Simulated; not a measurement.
# YbP: does it carry moments?

Aim: find out whether YbP keeps magnetic moments.

Main program and level: unnamed code; PBEsol with U = 4.8 eV on Yb f, ortho-atomic projectors; plane waves, U on orthogonalised atomic orbitals unless named otherwise, collinear spin, no spin–orbit coupling.

### 1. Starting point

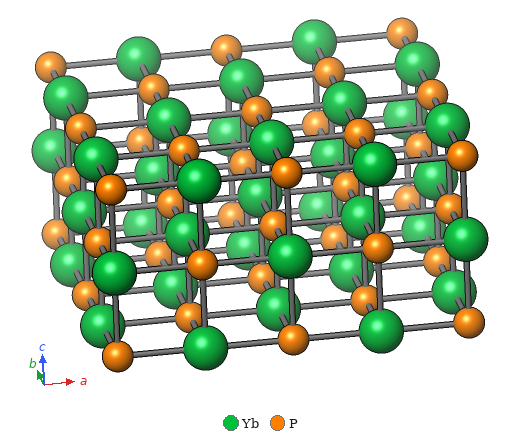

The starting structure, seen slightly off an axis (ytterbium green, phosphorus orange). 2×2×1 cells are drawn. This picture shows the conventional cell, with its axes. Some periodic images of atoms are drawn too.

As a file:

```cif
data_structure
_symmetry_space_group_name_H-M 'Fm-3m'
_symmetry_Int_Tables_number 225
_cell_length_a 5.5515
_cell_length_b 5.5515
_cell_length_c 5.5515
_cell_angle_alpha 90.000
_cell_angle_beta 90.000
_cell_angle_gamma 90.000
_cell_volume 171.09
loop_
_atom_site_label
_atom_site_type_symbol
_atom_site_symmetry_multiplicity
_atom_site_Wyckoff_symbol
_atom_site_fract_x
_atom_site_fract_y
_atom_site_fract_z
_atom_site_occupancy
Yb1 Yb 4 b 0.50000 0.00000 0.00000 1
P1 P 4 a 0.00000 0.00000 0.00000 1
```

Open 4f shells have many stationary orbital fillings and no spin–orbit coupling acts here, so energy differences of a few meV can stem from the filling and not from the order.

### 2. Which atoms carry moments

One run in the crystal's own cell, under PBEsol with U = 4.8 eV on Yb f, ortho-atomic projectors, shows which elements keep a moment. Transition or f elements with 0.3 μB or more enter the spin model; moments induced on other atoms do not.

input.yaml

```yaml
crystal:
  lattice:
    - [0.0, 2.77575, 2.77575]
    - [2.77575, 0.0, 2.77575]
    - [2.77575, 2.77575, 0.0]
  atoms:
    - { symbol: Yb, position: [0.5, 0.5, 0.5], spin: 1.0 }
    - { symbol: P, position: [0.0, 0.0, 0.0] }
magnetization:
  spin_polarized: true
kpoints:
  mp_grid: { grid: [12, 12, 12] }
hamiltonian:
  xc: pbesol
  hubbard:
    sites: [{ species: Yb, l: f, u_eff: 4.8 }]
    projectors: ortho-atomic
scf:
  occupations: { method: fermi_dirac, width: 0.1 }
output:
  eigenvalues: true
```

Run with:

```sh
$ dft run input.yaml --threads 4 --pin off --max-ram 8192MiB --backend cpu --events-out ev --progress --plain --runs-dir out
```

Numbers of over 12 decimals in the logs are rounded to 6 here.

The program printed:

```text
Engine: dft, aarch64-unknown-linux-gnu
Pseudopotentials: kind: paw
Pseudopotential: Yb, paw, valence charge 24, recommended cutoff 420 eV (normal), Yb.paw
Pseudopotential: P, paw, valence charge 5, recommended cutoff 420 eV (normal), P.paw
Functional definition: PBEsol
  exchange = pbesol_x
  correlation = pbesol_c
Crystal: 2 atoms, lattice volume = 42.773 Å³
Basis set: ecut = 420 eV, 869 PW (Γ)
Bands: 21, of which v1, the nominal top of the filled ones, is band 15 counted from 1 (14 counted from 0)
Symmetry: 48 space group operations
Space group: Fm-3m (ITA 225), of the structure as read, at distance tolerance 3.5e-5 Å
Magnetic group: BNS 225.116 (UNI 1618), of the structure as read, at distance tolerance 3.5e-5 Å
k-points: 72 of 1728
Non-local potential: Yb, projectors of the file, l = 0: 3, l = 1: 2, l = 2: 2, l = 3: 3
Non-local potential: P, projectors of the file, l = 0: 2, l = 1: 2, l = 2: 2
PAW form: soft (Blöchl's): semilocal exchange-correlation on the pseudo side does not see the compensation charge
PAW frozen core: Yb, regenerated for the run's functional, and the local potential with it (the file was generated under x = pbe(κ = 0.804, μ = 0.219515), c = pbe(β = 0.066725))
PAW frozen core: P, regenerated for the run's functional, and the local potential with it (the file was generated under x = pbe(κ = 0.804, μ = 0.219515), c = pbe(β = 0.066725))
PAW one-centre angular grid: Yb, 590 points (default); XC on 64 Gauss nodes
PAW one-centre angular grid: P, 110 points (default); XC on 64 Gauss nodes
Initial density: superposition of atomic densities (chi_scale 0.1, normalization cell)
Initial wavefunctions: pseudopotential atomic-orbital guess
Functional: x = pbesol(κ = 0.804, μ = 0.123457), c = pbesol(β = 0.046)
SCF iter   1: F=—  HF=-14418.207629 eV  |F-HF|=—  |Δ(HF+E_count)|=         —  Δρ=5.21e-2 (↑5.21e-2 ↓3.62e-2)  dr2=3.86e0  dr2_m=3.05e-2  M=0.873 μB ∫|m|=0.873 μB  β_m=0.30  ethr=3.10e-3  ⟨swp⟩=5.5  Hψ=15110  notcnv=0  defer=8
preconditioner: auto → Kerker (q_TF=auto, 2.557 Å⁻¹)  [metal: Δε(μ)=0.007 eV  Ē_g=12.176 eV  σ=0.100 eV  W_gap=0.02  n_scr=14 (ndim 8)  ℏωp=29.5 eV  f_vac=0.000  D(μ)=5.82/eV (n_scr^D=88)]
spin=Collinear: Kerker preconditioning applied to the charge; magnetization (m = ρ↑ − ρ↓) channel mixes plain (no charge-response kernel on spin).
SCF iter   2: F=—  HF=-14418.093510 eV  |F-HF|=—  |Δ(HF+E_count)|=   1.14e-1  Δρ=2.97e-2 (↑2.97e-2 ↓1.79e-2)  dr2=1.38e0  dr2_m=2.31e-2  M=0.847 μB ∫|m|=0.847 μB  β_m=0.38  ethr=3.10e-3  ⟨swp⟩=2.2  Hψ=6489  notcnv=0
SCF iter   3: F=—  HF=-14418.019674 eV  |F-HF|=—  |Δ(HF+E_count)|=   7.38e-2  Δρ=2.31e-2 (↑1.84e-2 ↓2.31e-2)  dr2=9.95e-1  dr2_m=2.85e-3  M=0.931 μB ∫|m|=0.932 μB  β_m=0.45  ethr=3.10e-3  ⟨swp⟩=1.4  Hψ=4267  notcnv=0
[...]
SCF iter   8: F=—  HF=-14418.216119 eV  |F-HF|=—  |Δ(HF+E_count)|=   1.44e-7  Δρ=2.31e-5 (↑2.31e-5 ↓2.17e-5)  dr2=8.15e-7  dr2_m=2.52e-10  M=-0.000 μB ∫|m|=0.000 μB  β_m=0.94  ethr=8.83e-9  ⟨swp⟩=2.2  Hψ=4606  notcnv=0  defer=45
iter 9 did not close the SCF: its close was put off for a magnetic moment that had not settled (scf_convergence_deferred on its scf_iter line)
SCF iter   9: F=-14418.216119 eV  HF=-14418.216119 eV  |F-HF|=1.60e-8  |Δ(HF+E_count)|=   4.27e-8  Δρ=3.61e-6 (↑3.61e-6 ↓2.92e-6)  dr2=2.17e-8  dr2_m=6.53e-11  M=-0.000 μB ∫|m|=0.000 μB  β_m=0.96  ethr=3.45e-10  ⟨swp⟩=7.2  Hψ=13167  notcnv=0
SCF iter  10: F=-14418.216119 eV  HF=-14418.216119 eV  |F-HF|=3.33e-10  |Δ(HF+E_count)|=  9.04e-10  Δρ=6.01e-7 (↑6.01e-7 ↓3.25e-7)  dr2=4.49e-10  dr2_m=1.27e-11  M=-0.000 μB ∫|m|=0.000 μB  ethr=7.49e-11  ⟨swp⟩=1.5  Hψ=7469  notcnv=0
SCF 1 converged in 10 iterations: F = -14418.216119 eV  dr2 = 4.49e-10
[...]
SCF converged after 29 iterations (19 of them in the search for the orbital order of the open f shells)
Stability not told: one more pass did not bear out a value that the check read (along that value's direction the trial steps together read 9.0e-1, that pass 1.1e0); the value that it reports is 4.4e-1: no lower mode is shown, and none is ruled out
Magnetization: -0.0000 μB (14.5000 up, 14.5000 down)
Absolute magnetization: 0.0000 μB (∫|ρ↑−ρ↓|, with the PAW one-centre terms)
Spin contamination: 0.0000 ħ² per cell (⟨S²⟩ above its minimum at these occupations)
Per-site moments (μB) at R_I (Å): [(-2.4105316412201e-6, 1.144997), (-9.430573671985687e-7, 1.144997)]
Free energy (F): -14418.216119 eV
Harris-Foulkes:  -14418.216119 eV  (|F-HF|=3.33e-10)
Internal energy: -14418.150150 eV  (E = F + TS)
E sigma→0 (E₀):  -14418.183134 eV
Entropy (-TS):   -0.065970 eV (-32.985 meV/atom)
Fermi energy:    10.991258 eV
--- Per-component energies (eV) ---
  E_band       = 48.259150
  E_kinetic    = 432.433221
  E_local      = -6235.357838  (includes V_loc(G=0)·N_el)
  E_nonlocal   = 580.758676
  E_hartree    = 2728.183747
  E_xc         = -226.463775
  E_vxc        = -267.941273  (∫ρ·V_xc dr)
  E_hubbard    = 0.647310  (on-site DFT+U / exact-exchange correction)
  E_vhub       = -31.639826  (the Hubbard potential's part of the band-sum identity)
  E_paw        = -7786.685430  (= ΣΔE_a)
  E_vpaw       = 113.640628  (= ΣTr[D̂ρ^β])
  E_aug_tail   = 0.000005  (compensation charges beyond the density's cutoff)
  E_ewald      = -3912.841356
  E_core_change = 1.175290  (= ΣΔE_core)
  E_smearing   = -0.065970  (= −TS)
  E_closure    = -0.000000  (closes the sum)
  Σ components = -14418.216119   (vs F -14418.216119, Δ=0.00e0)
--- Band table (eV; the first three rows and the last of 144) ---
  k-point 0 ↑: bands = [... 11 lower, 10.0758, 12.6424, 12.6424, 12.6424, 14.1960, 14.1960, 14.1960, 15.2053, ... 2 higher]
  k-point 1 ↑: bands = [... 11 lower, 10.0761, 12.0382, 12.2927, 12.2927, 14.3880, 14.3880, 14.4140, 15.6426, ... 2 higher]
  k-point 2 ↑: bands = [... 11 lower, 10.0767, 11.0808, 11.6616, 11.6616, 14.6207, 14.8211, 14.8211, 16.6626, ... 2 higher]
  k-point 71 ↓: bands = [... 11 lower, 10.1045, 10.1045, 10.1265, 10.3573, 15.6959, 15.6959, 16.3375, 18.8204, ... 2 higher]
Occupation matrices written to <dir>
```

Elapsed: 41 s, on 4 threads of Arm Neoverse V1, shared host; peak memory 0.49 GiB; 2.4 min of CPU time.

No atom keeps a moment above 0.05 μB.

The run ends non-magnetic; no element reaches 0.3 μB.

### 3. Parallel start

The parallel start is run again with a narrower occupation width, which is kinder to small moments.

Changes to input.yaml since step 2:

```diff
@@ -18,3 +18,3 @@
 scf:
-  occupations: { method: fermi_dirac, width: 0.1 }
+  occupations: { method: fermi_dirac, width: 0.08 }
 output:
```

The program printed:

```text
[...]
Crystal: 2 atoms, lattice volume = 42.773 Å³
Basis set: ecut = 420 eV, 869 PW (Γ)
Bands: 21, of which v1, the nominal top of the filled ones, is band 15 counted from 1 (14 counted from 0)
[... 1 set-up line left out ...]
[...]
k-points: 72 of 1728
[...]
SCF iter   1: F=—  HF=-14418.192504 eV  |F-HF|=—  |Δ(HF+E_count)|=         —  Δρ=5.21e-2 (↑5.21e-2 ↓3.66e-2)  dr2=3.90e0  dr2_m=2.89e-2  M=0.879 μB ∫|m|=0.879 μB  β_m=0.30  ethr=3.10e-3  ⟨swp⟩=5.6  Hψ=15190  notcnv=0  defer=2
[...]
SCF iter  11: F=-14418.204319 eV  HF=-14418.204319 eV  |F-HF|=4.04e-10  |Δ(HF+E_count)|=   1.97e-9  Δρ=7.43e-7 (↑3.17e-7 ↓7.43e-7)  dr2=4.65e-10  dr2_m=2.08e-11  M=-0.000 μB ∫|m|=0.000 μB  ethr=6.67e-11  ⟨swp⟩=1.5  Hψ=6937  notcnv=0
SCF 1 converged in 11 iterations: F = -14418.204319 eV  dr2 = 4.65e-10
[...]
SCF converged after 28 iterations (17 of them in the search for the orbital order of the open f shells)
[...]
Magnetization: -0.0000 μB (14.5000 up, 14.5000 down)
Absolute magnetization: 0.0000 μB (∫|ρ↑−ρ↓|, with the PAW one-centre terms)
[...]
Per-site moments (μB) at R_I (Å): [(-3.2634564360144984e-6, 1.144997), (-9.441122149244237e-7, 1.144997)]
Free energy (F): -14418.204319 eV
[...]
Internal energy: -14418.162591 eV  (E = F + TS)
E sigma→0 (E₀):  -14418.183455 eV
Entropy (-TS):   -0.041728 eV (-20.864 meV/atom)
Fermi energy:    10.985381 eV
[...]
--- Band table (eV; the first three rows and the last of 144) ---
  k-point 0 ↑: bands = [... 11 lower, 10.0828, 12.6425, 12.6425, 12.6425, 14.1970, 14.1970, 14.1970, 15.2065, ... 2 higher]
  k-point 1 ↑: bands = [... 11 lower, 10.0830, 12.0391, 12.2932, 12.2932, 14.3890, 14.3890, 14.4148, 15.6436, ... 2 higher]
  k-point 2 ↑: bands = [... 11 lower, 10.0837, 11.0838, 11.6626, 11.6626, 14.6214, 14.8222, 14.8222, 16.6634, ... 2 higher]
  k-point 71 ↓: bands = [... 11 lower, 10.1121, 10.1121, 10.1347, 10.3626, 15.6965, 15.6965, 16.3384, 18.8220, ... 2 higher]
Occupation matrices written to <dir>
```

The job ended after 40 s (4 threads; peak memory 0.49 GiB; 2.3 min of CPU time).

No atom keeps a moment above 0.05 μB.

The run ends non-magnetic.

### 4. Compensated q=(0,0,1/2) +− start

Some crystals lose a parallel moment but keep an opposed one, so this pattern is tried.

input.yaml, the sections that differ from step 3:

```yaml
crystal:
  lattice:
    - [0.0, 2.77575, 2.77575]
    - [2.77575, 0.0, 2.77575]
    - [5.5515, 5.5515, 0.0]
  atoms:
    - { symbol: Yb, position: [0.5, 0.5, 0.25], spin: 1.0 }
    - { symbol: Yb, position: [0.5, 0.5, 0.75], spin: -1.0 }
    - { symbol: P, position: [0.0, 0.0, 0.0] }
    - { symbol: P, position: [0.0, 0.0, 0.5] }
kpoints:
  mp_grid: { grid: [12, 12, 6] }
output:
  eigenvalues: true
  write_density: true
  write_potential: true
  elf: true
  volumetric_format: npy
# magnetization, hamiltonian, scf: as in step 3
```

The program printed:

```text
[...]
Crystal: 4 atoms, lattice volume = 85.546 Å³
Basis set: ecut = 420 eV, 1701 PW (Γ)
Bands: 38, of which v1, the nominal top of the filled ones, is band 29 counted from 1 (28 counted from 0)
Symmetry: 12 space group operations
[...]
k-points: 98 of 864
[...]
k-point 1 ↑: bands = [... 25 lower, 10.2653, 10.2653, 12.0391, 12.2932, 12.2932, 14.3890, 14.3890, 14.4148, ... 5 higher]
  k-point 2 ↑: bands = [... 25 lower, 10.6000, 10.6000, 11.0838, 11.6626, 11.6626, 14.6214, 14.8222, 14.8222, ... 5 higher]
  k-point 97 ↓: bands = [... 25 lower, 10.1196, 10.1337, 10.1338, 10.5229, 10.5229, 15.0641, 15.0641, 16.5733, ... 5 higher]
Occupation matrices written to <dir>
[key lines of the parts left out:]
SCF converged after 66 iterations (52 of them in the search for the orbital order of the open f shells)
Magnetization: 0.0000 μB (29.0000 up, 29.0000 down)
Free energy (F): -28836.408638 eV
Fermi energy:    10.985380 eV
```

The job ended after 4.4 min (4 threads; peak memory 0.96 GiB; 17 min of CPU time).

No atom keeps a moment above 0.05 μB.

The run ends non-magnetic.

### 5. Compensated q=(0,1/2,1/2) +− start

Some crystals lose a parallel moment but keep an opposed one, so this pattern is tried.

This run holds the same structure in another cell (b 3.926 → 7.851 Å, c 7.851 → 6.799 Å, α 60.0 → 30.0°, β 60.0 → 54.7°).

input.yaml, the sections that differ from step 4:

```yaml
crystal:
  lattice:
    - [0.0, 2.77575, 2.77575]
    - [5.5515, 0.0, 5.5515]
    - [5.5515, 2.77575, 2.77575]
  atoms:
    - { symbol: Yb, position: [0.5, 0.0, 0.5], spin: 1.0 }
    - { symbol: Yb, position: [0.5, 0.5, 0.5], spin: -1.0 }
    - { symbol: P, position: [0.0, 0.0, 0.0] }
    - { symbol: P, position: [0.0, 0.5, 0.0] }
kpoints:
  mp_grid: { grid: [12, 12, 12] }
output:
  eigenvalues: true
# magnetization, hamiltonian, scf: as in step 4
```

The program printed:

```text
[... 7 set-up lines left out ...]
Crystal: 4 atoms, lattice volume = 85.546 Å³
Basis set: ecut = 420 eV, 1715 PW (Γ)
[...]
k-point 1 ↑: bands = [... 25 lower, 10.9515, 11.4005, 12.0392, 12.2933, 12.2933, 12.3988, 14.3891, 14.3891, ... 5 higher]
  k-point 2 ↑: bands = [... 25 lower, 10.4499, 11.0843, 11.1321, 11.6628, 11.6629, 13.1747, 14.6215, 14.8223, ... 5 higher]
  k-point 195 ↓: bands = [... 25 lower, 10.1133, 10.1366, 10.1366, 10.3637, 10.3637, 15.6966, 15.6966, 15.6966, ... 5 higher]
End of that report.
Error: SIGTERM received: cancelled by the caller after 7 completed passes of a stability check
[key lines of the parts left out:]
Magnetization: -0.0000 μB (29.0000 up, 29.0000 down)
Free energy (F): -28836.410333 eV
Fermi energy:    10.984654 eV
```

It took 8.2 min on 4 threads; peak memory 2.5 GiB.

The run was stopped unfinished when the time set aside for it ran out, so what it printed is not taken as a result.

### 6. Outcome

| Property | Result |
| --- | --- |
| start “parallel +” | non-magnetic |
| start “compensated q=(0,0,1/2) +−” | non-magnetic |

**Reading.** YbP keeps no moment at this level from any start that finished. Open 4f shells have many stationary orbital fillings and no spin–orbit coupling acts here, so energy differences of a few meV can stem from the filling and not from the order.

[Logs and program files are shortened in this print: banners, set-up blocks, solver, clock and traceback lines can be left out without a mark of their own.]

[Logs are printed without paths, hosts, clocks, repeated set-up lines and the standing remarks that a program may print on its own settings, such as how far it seeks lower states.]

[Hosts, paths, dates, database ids (printed as entryN), source tags and the programs' standing remarks are cut or masked in the printed files.]

[Where a cell is said to come from a database of computed structures, the database is the Materials Project.]
